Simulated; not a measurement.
# SiH4SO: single-point calculation

- system: SiH4SO
- method: RKS r2SCAN-D4/def2-TZVPP

The geometry comes from this level: PBE0-D4/def2-TZVP.

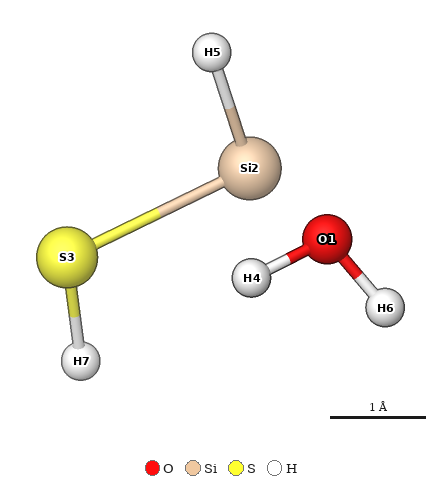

The structure as given in the input (ball-and-stick view, seen at an oblique angle; atoms are numbered from 1 in the order of the input). Bond lengths as drawn: H–O 0.96 to 0.97 Å, H–S 1.34 Å, H–Si 1.52 Å and S–Si 2.19 Å.

## Input
```yaml
crystal:
  periodic: [false, false, false]
  atoms:
    - {symbol: O, position_ang: [-1.462647, -0.071077, -0.928834]}
    - {symbol: Si, position_ang: [0.044704, 0.998650, 0.094625]}
    - {symbol: S, position_ang: [1.291451, -0.802121, 0.152245]}
    - {symbol: H, position_ang: [-1.003274, -0.919745, -1.043030]}
    - {symbol: H, position_ang: [0.597803, 1.330961, -1.278287]}
    - {symbol: H, position_ang: [-2.199074, -0.230998, -0.327724]}
    - {symbol: H, position_ang: [1.003029, -1.172326, 1.411557]}
basis:
  gaussian: {orbitals: def2-TZVPP}
hamiltonian: {xc: r2scan, dispersion: d4}
```

Machine: 2 threads of Arm Neoverse V1, 95 GiB of memory available, shared host.

Launched with:
```bash
dft run in.yaml --threads 2 --pin off --events-out ev --progress --plain --max-ram 4352MiB
```

## The program's output
```
Functional definition: r2SCAN
  name "r2SCAN"
  cite "Furness, Kaplan, Ning, Perdew & Sun, J. Phys. Chem. Lett. 11, 8208 (2020) doi:10.1021/acs.jpclett.0c02405"
  cite "Furness, Kaplan, Ning, Perdew & Sun, J. Phys. Chem. Lett. 11, 9248 (2020) doi:10.1021/acs.jpclett.0c03077"
  parent r2scan
  parameter k0 = 0.174
  parameter k1 = 0.065
  parameter a1 = 4.9479
  exchange = r2scan_x(k0 = k0, k1 = k1, a1 = a1)
  correlation = r2scan_c
959 factors; their error is unknown
mean field evaluation 1: about -20819.8141 eV, gradient 5.1e1 eV
mean field evaluation 2: about -20810.5345 eV, gradient 8.7e1 eV
mean field evaluation 4: about -20824.0923 eV, gradient 4.2e0 eV
mean field evaluation 8: about -20824.1368 eV, gradient 1.6e-1 eV
mean field evaluation 16: about -20824.1147 eV, gradient 1.7e-4 eV
mean field -20824.11468083 eV, -765.2720994287 hartree, gradient 5.5e-5 eV, S^2 0.000000; 0 other end points of the search recorded, 0 dependent functions left out
reference -20824.11469105 eV, -765.2720998042 hartree; 21, 21 occupied and 150, 150 virtual orbitals, 959 factors
Total energy: -20824.14608845 eV, -765.2732536373 hartree
```

## Summary

| quantity | value |
| --- | --- |
| outcome | converged |
| total energy | −20824.1461 eV |
| mean-field energy | −20824.1147 eV |
| dispersion energy | −0.0314 eV |
| SCF solution under orbital rotations | stable |
| wall time | 3.9 s (CPU time 7.4 s) |
| peak memory | 0.19 GiB |
